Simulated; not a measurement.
# Geometry relaxation, with input and output: SO₃ (part 1 of 2)

The run: geometry relaxation of SO₃ (P2₁/c, 16 atoms in the cell). Method and program: DFT, PBE, plane-wave PAW, default files, scalar-relativistic, no spin polarisation.

The structure derives from an entry of the Crystallography Open Database. It belongs to a series of runs on one base structure; here: ions relaxed at fixed cell. Figures and captions count atoms from 1; the log counts them from 0 in places.

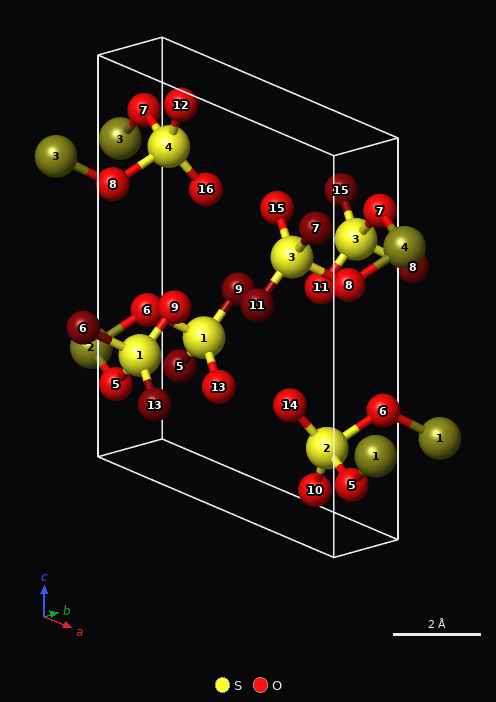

The structure as given in the input (ball-and-stick view of the cell of the calculation, seen slightly off an axis; neighbours outside the cell are drawn fainter; atoms are numbered from 1 in the order of the input).

**Input**
```yaml
crystal:
  lattice:
    - [6.2, 0.0, 0.0]
    - [0.0, 4.06, 0.0]
    - [-3.1582361208, 0.0, 8.757947511]
  atoms:
    - { symbol: S, position: [0.171, 0.025, 0.294] }
    - { symbol: S, position: [0.829, 0.525, 0.206] }
    - { symbol: S, position: [0.829, 0.975, 0.706] }
    - { symbol: S, position: [0.171, 0.475, 0.794] }
    - { symbol: O, position: [0.001, 0.275, 0.169] }
    - { symbol: O, position: [0.999, 0.775, 0.331] }
    - { symbol: O, position: [0.999, 0.725, 0.831] }
    - { symbol: O, position: [0.001, 0.225, 0.669] }
    - { symbol: O, position: [0.27, 0.2, 0.431] }
    - { symbol: O, position: [0.73, 0.7, 0.069] }
    - { symbol: O, position: [0.73, 0.8, 0.569] }
    - { symbol: O, position: [0.27, 0.3, 0.931] }
    - { symbol: O, position: [0.281, 0.85, 0.207] }
    - { symbol: O, position: [0.719, 0.35, 0.293] }
    - { symbol: O, position: [0.719, 0.15, 0.793] }
    - { symbol: O, position: [0.281, 0.65, 0.707] }
kpoints:
  mp_grid: { grid: [5, 7, 3] }
scf:
  occupations: { method: fermi_dirac, width: 0.01 }
hamiltonian:
  xc: pbe
  pseudopotentials: { kind: paw }
output:
  forces: true
  stress: true
  populations: true
  efg:
    quadrupole_moments_barn: { S: -0.0694, O: -0.02558 }
    contact_densities: true
relax:
  f_tol: 0.02
  max_steps: 60
```

Run on 4 threads of Intel Xeon @ 2.50GHz (Skylake/Cascade Lake), 256 GiB of memory available, shared host.

Launched with:
```bash
dft run input.yaml --threads 4 --pin off --max-ram 8192MiB --backend cpu --events-out ev --progress --plain --runs-dir out
```

**The program's output**
```
Warning: output.stress: scf.convergence.dr2_threshold = 1e-7 eV (the SCF's general default) is looser than the 1.6e-9 eV advised for a printed stress (1e-10 eV for each atom of the cell: 16). What an SCF threshold leaves in a stress goes as its square root, and in the free energy as the threshold itself, and one threshold admits the most on a small cell: of the crystals measured, under no hybrid functional and no lock of the moments, on runs that ended without the residual-converged pass, on stresses that held no estimate of that error, the worst erred by over 100 MPa in a component at 1e-7 eV an atom and by under 5 at 1e-10. Every solve of this run answers to scf.convergence.dr2_threshold, and the tensor of one is reported: a single SCF on the reported geometry and on this run's grids (its basis.xc_grid and basis.ecutrho_ratio typed), with scf.convergence.dr2_threshold at 1.6e-9 eV or tighter, prints it and tightens no other solve. Else set scf.convergence.dr2_threshold to 1.6e-9 eV or tighter. The threshold is an SCF's pass mark: one that does not reach it within its budget of iterations ends unconverged, or closes short of it on a stop that the run arms, and scf.convergence.dr2_threshold's page says what that costs each kind of run
Engine: dft, x86_64-unknown-linux-gnu
Pseudopotentials: kind: paw
Pseudopotential: S, paw, valence charge 6, recommended cutoff 420 eV (normal), S.paw
Pseudopotential: O, paw, valence charge 6, recommended cutoff 420 eV (normal), O.paw
Functional definition: PBE
  parameter kappa = 0.804
  parameter beta = 0.06672455060314922
  exchange = pbe_x(kappa = kappa, mu = beta*pi^2/3)
  correlation = pbe_c(beta = beta)
Crystal: 16 atoms, lattice volume = 220.455 Å³
Basis set: ecut = 420 eV, 4315 PW (Γ), exchange–correlation on 90×60×128 points (8 copies of the dense FFT grid, shifted against one another)
Bands: 64, of which v1, the nominal top of the filled ones, is band 48 counted from 1 (47 counted from 0)
Symmetry: 4 space group operations
Space group: P21/c (ITA 14), of the structure as read, at distance tolerance 6.0e-5 Å
k-points: 32 of 105
Non-local potential: S, projectors of the file, l = 0: 2, l = 1: 2, l = 2: 2
Non-local potential: O, projectors of the file, l = 0: 2, l = 1: 2, l = 2: 1
PAW form: soft (Blöchl's): semilocal exchange-correlation on the pseudo side does not see the compensation charge
PAW one-centre angular grid: S, 110 points (default); XC on 64 Gauss nodes
PAW one-centre angular grid: O, 110 points (default); XC on 64 Gauss nodes
Initial density: superposition of atomic densities (neutral atoms: chi_scale 0, normalization atom), corrected by the library's trained network
Initial wavefunctions: pseudopotential atomic-orbital guess
Functional: x = pbe(κ = 0.804, μ = 0.2195149727645171), c = pbe(β = 0.06672455060314922)
SCF iter   1: F=—  HF=-10403.945852 eV  |F-HF|=—  |Δ(HF+E_count)|=         —  Δρ=4.47e-3  dr2=2.27e-2  ethr=1.77e-3  ⟨swp⟩=6.3  Hψ=9811  notcnv=0  defer=108
preconditioner: auto → Resta (q_TF=auto, 2.375 Å⁻¹)  ε∞=3.2  [insulator: Δε(μ)=5.860 eV  Ē_g=16.557 eV  σ=0.010 eV  W_gap=1.00  n_scr=50 (ndim 8)  ℏωp=24.5 eV  f_vac=0.218  D(μ)=0.00/eV (n_scr^D=0)  ε∞_Penn≈3.2]
SCF iter   2: F=—  HF=-10403.916638 eV  |F-HF|=—  |Δ(HF+E_count)|=   2.92e-2  Δρ=2.32e-3  dr2=4.76e-3  ethr=2.37e-5  ⟨swp⟩=3.0  Hψ=3786  notcnv=0  defer=287
SCF iter   3: F=—  HF=-10403.928075 eV  |F-HF|=—  |Δ(HF+E_count)|=   1.14e-2  Δρ=1.04e-3  dr2=1.21e-3  ethr=4.95e-6  ⟨swp⟩=2.0  Hψ=3085  notcnv=0  defer=287
SCF iter   4: F=—  HF=-10403.930110 eV  |F-HF|=—  |Δ(HF+E_count)|=   2.04e-3  Δρ=1.27e-4  dr2=3.78e-5  ethr=1.26e-6  ⟨swp⟩=2.3  Hψ=3059  notcnv=0  defer=287
iter 5 did not close the SCF: its close was put off for the readings that it lacked (scf_convergence_deferred on its scf_iter line)
SCF iter   5: F=-10403.930135 eV  HF=-10403.930130 eV  |F-HF|=5.02e-6  |Δ(HF+E_count)|=   1.98e-5  Δρ=5.48e-5  dr2=6.75e-6  ethr=3.94e-8  ⟨swp⟩=2.7  Hψ=3281  notcnv=0  defer=287
SCF iter   6: F=-10403.930135 eV  HF=-10403.930136 eV  |F-HF|=8.45e-7  |Δ(HF+E_count)|=   6.09e-6  Δρ=2.90e-5  dr2=1.38e-6  ethr=7.04e-9  ⟨swp⟩=2.5  Hψ=6608  notcnv=0
SCF 1 converged in 6 iterations: F = -10403.930135 eV  dr2 = 1.38e-6
  greatest PAW one-centre occupation: 0.887 electrons in one spin orbital (limit 2), on the O atom at site 11 (counted from 0), in its partial waves of l = 0
relax step   1: F+E_penalty+E_count = -10403.93013532 eV  Δ(F+E_penalty+E_count) = +0.000e0 eV  max|allowed force component| = 9.347e-1 eV/Å  Δτ_max = 0.0000 Å  (6 SCF iters, dr2 threshold 1.00e-5 eV, accepted)
Initial density: handed on by an earlier stage of this run
Initial wavefunctions: those handed on with the density
iter 1 solved again at ethr=6.12e-5 eV; its pass at ethr=3.10e-3 eV (dr2=5.88e-2 eV) is discarded
SCF iter   1: F=—  HF=-10404.111984 eV  |F-HF|=—  |Δ(HF+E_count)|=         —  Δρ=8.81e-3  dr2=5.84e-2  ethr=6.12e-5  ⟨swp⟩=2.0  Hψ=8713  notcnv=0  defer=317
preconditioner: auto → Resta (q_TF=auto, 2.375 Å⁻¹)  ε∞=3.2  [insulator: Δε(μ)=5.656 eV  Ē_g=16.402 eV  σ=0.010 eV  W_gap=1.00  n_scr=50 (ndim 8)  ℏωp=24.5 eV  f_vac=0.208  D(μ)=0.00/eV (n_scr^D=0)  ε∞_Penn≈3.2]
SCF iter   2: F=—  HF=-10404.100572 eV  |F-HF|=—  |Δ(HF+E_count)|=   1.14e-2  Δρ=4.46e-3  dr2=1.41e-2  ethr=6.09e-5  ⟨swp⟩=3.0  Hψ=3067  notcnv=0  defer=317
SCF iter   3: F=—  HF=-10404.098409 eV  |F-HF|=—  |Δ(HF+E_count)|=   2.16e-3  Δρ=9.40e-4  dr2=1.67e-3  ethr=1.47e-5  ⟨swp⟩=2.9  Hψ=3007  notcnv=0  defer=317
SCF iter   4: F=—  HF=-10404.098133 eV  |F-HF|=—  |Δ(HF+E_count)|=   2.77e-4  Δρ=3.09e-4  dr2=1.23e-4  ethr=1.74e-6  ⟨swp⟩=2.0  Hψ=3204  notcnv=0  defer=317
SCF iter   5: F=-10404.098147 eV  HF=-10404.098144 eV  |F-HF|=3.11e-6  |Δ(HF+E_count)|=   1.09e-5  Δρ=6.24e-5  dr2=7.27e-6  ethr=5.69e-8  ⟨swp⟩=2.8  Hψ=7586  notcnv=0
SCF 2 converged in 5 iterations: F = -10404.098147 eV  dr2 = 7.27e-6
relax step   2: F+E_penalty+E_count = -10404.09814663 eV  Δ(F+E_penalty+E_count) = -1.680e-1 eV  max|allowed force component| = 5.397e-1 eV/Å  Δτ_max = 0.0395 Å  (5 SCF iters, dr2 threshold 5.46e-5 eV, accepted)
SCF iter   1: F=—  HF=-10404.289699 eV  |F-HF|=—  |Δ(HF+E_count)|=         —  Δρ=1.74e-2  dr2=2.25e-1  ethr=3.05e-3  ⟨swp⟩=5.8  Hψ=6520  notcnv=0  defer=167
preconditioner: auto → Resta (q_TF=auto, 2.375 Å⁻¹)  ε∞=3.3  [insulator: Δε(μ)=5.261 eV  Ē_g=16.087 eV  σ=0.010 eV  W_gap=1.00  n_scr=50 (ndim 8)  ℏωp=24.5 eV  f_vac=0.194  D(μ)=0.00/eV (n_scr^D=0)  ε∞_Penn≈3.3]
SCF iter   2: F=—  HF=-10404.246225 eV  |F-HF|=—  |Δ(HF+E_count)|=   4.35e-2  Δρ=8.80e-3  dr2=5.47e-2  ethr=2.35e-4  ⟨swp⟩=2.6  Hψ=3179  notcnv=0  defer=372
SCF iter   3: F=—  HF=-10404.240283 eV  |F-HF|=—  |Δ(HF+E_count)|=   5.94e-3  Δρ=1.18e-3  dr2=2.19e-3  ethr=5.70e-5  ⟨swp⟩=2.6  Hψ=3021  notcnv=0  defer=372
SCF iter   4: F=—  HF=-10404.240179 eV  |F-HF|=—  |Δ(HF+E_count)|=   1.04e-4  Δρ=6.66e-4  dr2=7.01e-4  ethr=2.28e-6  ⟨swp⟩=2.0  Hψ=3259  notcnv=0  defer=372
SCF iter   5: F=—  HF=-10404.240096 eV  |F-HF|=—  |Δ(HF+E_count)|=   8.36e-5  Δρ=2.48e-4  dr2=1.08e-4  ethr=7.30e-7  ⟨swp⟩=2.8  Hψ=2879  notcnv=0  defer=372
SCF iter   6: F=—  HF=-10404.240094 eV  |F-HF|=—  |Δ(HF+E_count)|=   1.65e-6  Δρ=1.17e-4  dr2=2.42e-5  ethr=1.12e-7  ⟨swp⟩=2.0  Hψ=2879  notcnv=0  defer=372
SCF iter   7: F=-10404.240092 eV  HF=-10404.240092 eV  |F-HF|=3.91e-7  |Δ(HF+E_count)|=   1.79e-6  Δρ=1.80e-5  dr2=7.74e-7  ethr=1.90e-8  ⟨swp⟩=4.0  Hψ=6278  notcnv=0
SCF 3 converged in 7 iterations: F = -10404.240092 eV  dr2 = 7.74e-7
relax step   3: F+E_penalty+E_count = -10404.24009247 eV  Δ(F+E_penalty+E_count) = -1.419e-1 eV  max|allowed force component| = 2.837e-1 eV/Å  Δτ_max = 0.0927 Å  (7 SCF iters, dr2 threshold 1.82e-5 eV, accepted)
SCF iter   1: F=—  HF=-10404.197775 eV  |F-HF|=—  |Δ(HF+E_count)|=         —  Δρ=7.57e-3  dr2=1.17e-1  ethr=4.36e-4  ⟨swp⟩=4.8  Hψ=5511  notcnv=0  defer=276
preconditioner: auto → Resta (q_TF=auto, 2.375 Å⁻¹)  ε∞=3.3  [insulator: Δε(μ)=5.221 eV  Ē_g=16.042 eV  σ=0.010 eV  W_gap=1.00  n_scr=50 (ndim 8)  ℏωp=24.5 eV  f_vac=0.196  D(μ)=0.00/eV (n_scr^D=0)  ε∞_Penn≈3.3]
SCF iter   2: F=—  HF=-10404.170147 eV  |F-HF|=—  |Δ(HF+E_count)|=   2.76e-2  Δρ=4.37e-3  dr2=2.34e-2  ethr=1.22e-4  ⟨swp⟩=3.3  Hψ=3470  notcnv=0  defer=276
SCF iter   3: F=—  HF=-10404.165068 eV  |F-HF|=—  |Δ(HF+E_count)|=   5.08e-3  Δρ=1.88e-3  dr2=8.57e-3  ethr=2.44e-5  ⟨swp⟩=2.2  Hψ=3392  notcnv=0  defer=276
SCF iter   4: F=—  HF=-10404.163065 eV  |F-HF|=—  |Δ(HF+E_count)|=   2.00e-3  Δρ=3.89e-4  dr2=2.77e-4  ethr=8.93e-6  ⟨swp⟩=3.0  Hψ=3037  notcnv=0  defer=276
SCF iter   5: F=—  HF=-10404.163083 eV  |F-HF|=—  |Δ(HF+E_count)|=   1.85e-5  Δρ=1.62e-4  dr2=4.89e-5  ethr=2.89e-7  ⟨swp⟩=2.0  Hψ=2910  notcnv=0  defer=276
SCF iter   6: F=-10404.163094 eV  HF=-10404.163092 eV  |F-HF|=1.46e-6  |Δ(HF+E_count)|=   9.15e-6  Δρ=4.37e-5  dr2=3.35e-6  ethr=2.32e-8  ⟨swp⟩=4.0  Hψ=6556  notcnv=0
SCF 4 converged in 6 iterations: F = -10404.163094 eV  dr2 = 3.35e-6
  greatest PAW one-centre occupation: 0.886 electrons in one spin orbital (limit 2), on the O atom at site 15 (counted from 0), in its partial waves of l = 0
relax step   4: F+E_penalty+E_count = -10404.16309367 eV  Δ(F+E_penalty+E_count) = +7.700e-2 eV  max|allowed force component| = 1.475e0 eV/Å  Δτ_max = 0.0516 Å  (6 SCF iters, dr2 threshold 2.22e-5 eV, rejected (line search))
SCF iter   1: F=—  HF=-10404.275518 eV  |F-HF|=—  |Δ(HF+E_count)|=         —  Δρ=6.63e-3  dr2=6.34e-2  ethr=9.22e-4  ⟨swp⟩=4.0  Hψ=5236  notcnv=0  defer=292
preconditioner: auto → Resta (q_TF=auto, 2.375 Å⁻¹)  ε∞=3.3  [insulator: Δε(μ)=5.212 eV  Ē_g=16.061 eV  σ=0.010 eV  W_gap=1.00  n_scr=50 (ndim 8)  ℏωp=24.5 eV  f_vac=0.194  D(μ)=0.00/eV (n_scr^D=0)  ε∞_Penn≈3.3]
SCF iter   2: F=—  HF=-10404.259961 eV  |F-HF|=—  |Δ(HF+E_count)|=   1.56e-2  Δρ=3.66e-3  dr2=1.57e-2  ethr=6.60e-5  ⟨swp⟩=2.7  Hψ=2942  notcnv=0  defer=292
SCF iter   3: F=—  HF=-10404.256687 eV  |F-HF|=—  |Δ(HF+E_count)|=   3.27e-3  Δρ=1.58e-3  dr2=5.07e-3  ethr=1.64e-5  ⟨swp⟩=2.3  Hψ=3427  notcnv=0  defer=292
SCF iter   4: F=—  HF=-10404.255551 eV  |F-HF|=—  |Δ(HF+E_count)|=   1.14e-3  Δρ=3.15e-4  dr2=1.67e-4  ethr=5.28e-6  ⟨swp⟩=2.5  Hψ=3118  notcnv=0  defer=292
SCF iter   5: F=—  HF=-10404.255579 eV  |F-HF|=—  |Δ(HF+E_count)|=   2.77e-5  Δρ=1.52e-4  dr2=4.30e-5  ethr=1.74e-7  ⟨swp⟩=2.0  Hψ=2898  notcnv=0  defer=292
SCF iter   6: F=—  HF=-10404.255533 eV  |F-HF|=—  |Δ(HF+E_count)|=   4.54e-5  Δρ=4.41e-5  dr2=2.95e-6  ethr=4.48e-8  ⟨swp⟩=2.0  Hψ=2884  notcnv=0  defer=292
SCF iter   7: F=—  HF=-10404.255534 eV  |F-HF|=—  |Δ(HF+E_count)|=   8.87e-7  Δρ=1.37e-5  dr2=3.85e-7  ethr=3.08e-9  ⟨swp⟩=2.0  Hψ=2828  notcnv=0  defer=292
SCF iter   8: F=-10404.255535 eV  HF=-10404.255535 eV  |F-HF|=4.14e-8  |Δ(HF+E_count)|=   3.40e-7  Δρ=6.89e-6  dr2=8.76e-8  ethr=1.04e-10  ⟨swp⟩=4.5  Hψ=6827  notcnv=0
SCF 5 converged in 8 iterations: F = -10404.255535 eV  dr2 = 8.76e-8
  greatest PAW one-centre occupation: 0.886 electrons in one spin orbital (limit 2), on the O atom at site 11 (counted from 0), in its partial waves of l = 0
relax step   5: F+E_penalty+E_count = -10404.25553458 eV  Δ(F+E_penalty+E_count) = -1.544e-2 eV  max|allowed force component| = 4.036e-2 eV/Å  Δτ_max = 0.0164 Å  (8 SCF iters, accepted)
SCF iter   1: F=—  HF=-10404.256369 eV  |F-HF|=—  |Δ(HF+E_count)|=         —  Δρ=1.49e-3  dr2=1.40e-3  ethr=2.96e-5  ⟨swp⟩=3.3  Hψ=4705  notcnv=0  defer=292
preconditioner: auto → Resta (q_TF=auto, 2.375 Å⁻¹)  ε∞=3.3  [insulator: Δε(μ)=5.241 eV  Ē_g=16.054 eV  σ=0.010 eV  W_gap=1.00  n_scr=50 (ndim 8)  ℏωp=24.5 eV  f_vac=0.195  D(μ)=0.00/eV (n_scr^D=0)  ε∞_Penn≈3.3]
SCF iter   2: F=—  HF=-10404.256146 eV  |F-HF|=—  |Δ(HF+E_count)|=   2.23e-4  Δρ=7.66e-4  dr2=3.81e-4  ethr=1.46e-6  ⟨swp⟩=2.9  Hψ=3436  notcnv=0  defer=292
SCF iter   3: F=—  HF=-10404.256102 eV  |F-HF|=—  |Δ(HF+E_count)|=   4.39e-5  Δρ=2.04e-4  dr2=6.60e-5  ethr=3.97e-7  ⟨swp⟩=2.0  Hψ=2861  notcnv=0  defer=292
SCF iter   4: F=—  HF=-10404.256059 eV  |F-HF|=—  |Δ(HF+E_count)|=   4.31e-5  Δρ=4.58e-5  dr2=2.39e-6  ethr=6.87e-8  ⟨swp⟩=2.0  Hψ=2892  notcnv=0  defer=292
SCF iter   5: F=—  HF=-10404.256059 eV  |F-HF|=—  |Δ(HF+E_count)|=   5.25e-7  Δρ=1.79e-5  dr2=5.51e-7  ethr=2.49e-9  ⟨swp⟩=2.0  Hψ=2752  notcnv=0  defer=292
SCF iter   6: F=-10404.256059 eV  HF=-10404.256059 eV  |F-HF|=2.29e-8  |Δ(HF+E_count)|=   1.40e-7  Δρ=6.87e-6  dr2=7.62e-8  ethr=1.04e-10  ⟨swp⟩=3.0  Hψ=8424  notcnv=0
SCF 6 converged in 6 iterations: F = -10404.256059 eV  dr2 = 7.62e-8
relax step   6: F+E_penalty+E_count = -10404.25605944 eV  Δ(F+E_penalty+E_count) = -5.249e-4 eV  max|allowed force component| = 4.946e-2 eV/Å  Δτ_max = 0.0074 Å  (6 SCF iters, accepted)
SCF iter   1: F=—  HF=-10404.256639 eV  |F-HF|=—  |Δ(HF+E_count)|=         —  Δρ=9.90e-4  dr2=7.22e-4  ethr=7.54e-6  ⟨swp⟩=3.7  Hψ=5309  notcnv=0  defer=292
preconditioner: auto → Resta (q_TF=auto, 2.375 Å⁻¹)  ε∞=3.3  [insulator: Δε(μ)=5.246 eV  Ē_g=16.057 eV  σ=0.010 eV  W_gap=1.00  n_scr=50 (ndim 8)  ℏωp=24.5 eV  f_vac=0.195  D(μ)=0.00/eV (n_scr^D=0)  ε∞_Penn≈3.3]
SCF iter   2: F=—  HF=-10404.256551 eV  |F-HF|=—  |Δ(HF+E_count)|=   8.79e-5  Δρ=5.06e-4  dr2=1.92e-4  ethr=7.52e-7  ⟨swp⟩=2.3  Hψ=3024  notcnv=0  defer=292
SCF iter   3: F=—  HF=-10404.256541 eV  |F-HF|=—  |Δ(HF+E_count)|=   1.03e-5  Δρ=7.50e-5  dr2=9.94e-6  ethr=2.00e-7  ⟨swp⟩=2.7  Hψ=3454  notcnv=0  defer=292
SCF iter   4: F=—  HF=-10404.256476 eV  |F-HF|=—  |Δ(HF+E_count)|=   6.53e-5  Δρ=4.13e-5  dr2=3.33e-6  ethr=1.04e-8  ⟨swp⟩=2.1  Hψ=3218  notcnv=0  defer=292
SCF iter   5: F=—  HF=-10404.256475 eV  |F-HF|=—  |Δ(HF+E_count)|=   2.93e-7  Δρ=1.32e-5  dr2=4.15e-7  ethr=3.47e-9  ⟨swp⟩=2.9  Hψ=2845  notcnv=0  defer=292
SCF iter   6: F=-10404.256475 eV  HF=-10404.256475 eV  |F-HF|=4.85e-8  |Δ(HF+E_count)|=   6.83e-8  Δρ=6.70e-6  dr2=9.98e-8  ethr=1.04e-10  ⟨swp⟩=5.0  Hψ=7007  notcnv=0
SCF 7 converged in 6 iterations: F = -10404.256475 eV  dr2 = 9.98e-8
relax step   7: F+E_penalty+E_count = -10404.25647523 eV  Δ(F+E_penalty+E_count) = -4.158e-4 eV  max|allowed force component| = 1.111e-2 eV/Å  Δτ_max = 0.0053 Å  (6 SCF iters, accepted)
```

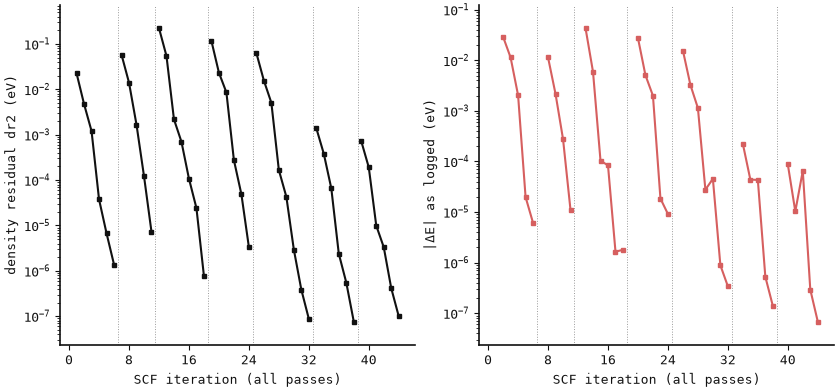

Convergence of the self-consistent field: density residual dr2 and size of the energy change against the SCF iteration. The dotted lines part the SCF passes of the relaxation: geometry steps, rejected trials and re-solves on a re-selected basis. The 7 passes take 5 to 8 iterations each, 44 in all.

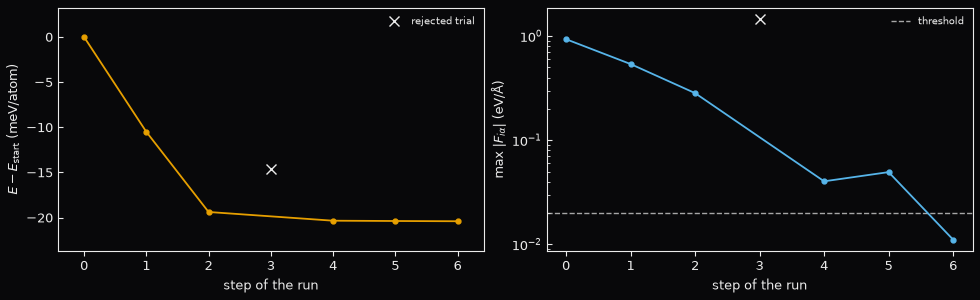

Progress of the relaxation, step by step (the first geometry is step 0 here and step 1 in the log).

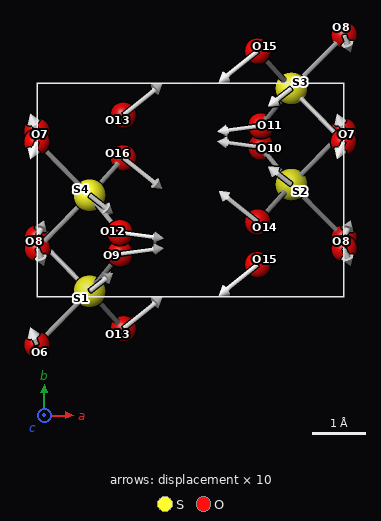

The starting structure with the displacements as white arrows, magnified 10 times (ball-and-stick view of the cell of the calculation, with bonded neighbours outside it, along the c axis). The largest moves, 0.11 Å, are those of O13, O14, O15 and O16. By element the largest moves are O 0.11 Å, S 0.07 Å. The cell doesn't change. Among the contacts that change: S1–O6 1.592 → 1.653 Å, S1–O5 1.632 → 1.650 Å, S1–O13 1.414 → 1.421 Å. Among the angles that change: O5–S2–O14 107.0° → 110.1°, O10–S2–O14 128.8° → 126.1°, O5–S2–O6 103.5° → 101.4°. The space group stays P2_1/c (No. 14). After 6 geometry steps the energy has fallen by 20.4 meV per atom. The largest force component goes from 0.93 to 0.011 eV/Å. The line search rejected the trial step at point 3 (counted from 0) and went back. (Atoms are counted from 1 in the order of the input.)

```
NSCF: frozen V_eff on 32 k-points
the band table was solved once a step of the walk had ended and its energy, with any forces and stress, was formed, with the checks that follow a solve (10768 applications of the Hamiltonian). They found nothing against the state; the energy, forces and stress were not computed again (output.eigenvalues in the input reference)
SCF converged after 6 iterations
Free energy (F): -10404.256475 eV
Harris-Foulkes:  -10404.256475 eV  (|F-HF|=4.85e-8)
Internal energy: -10404.256475 eV  (E = F + TS)
E sigma→0 (E₀):  -10404.256475 eV
Fermi energy:    3.230139 eV
--- Per-component energies (eV) ---
  E_band       = -663.902355
  E_kinetic    = 2571.968622
  E_local      = -6977.546388  (includes V_loc(G=0)·N_el)
  E_nonlocal   = 680.553471
  E_hartree    = 2496.831233
  E_xc         = -1273.074861
  E_vxc        = -1479.470465  (∫ρ·V_xc dr)
  E_paw        = -4300.608949  (= ΣΔE_a)
  E_vpaw       = -453.089892  (= ΣTr[D̂ρ^β])
  E_aug_tail   = 0.028936  (compensation charges beyond the density's cutoff)
  E_ewald      = -3602.408539
  E_smearing   = -0.000000  (= −TS)
  E_closure    = 0.000000  (closes the sum)
  Σ components = -10404.256475   (vs F -10404.256475, Δ=0.00e0)
```

Time and hardware: the run behind this (16 atoms in its input) took 66 s of wall time on 4 threads of Intel Xeon Platinum 8259CL (Skylake/Cascade Lake). The machine was shared, and the program was a development build.
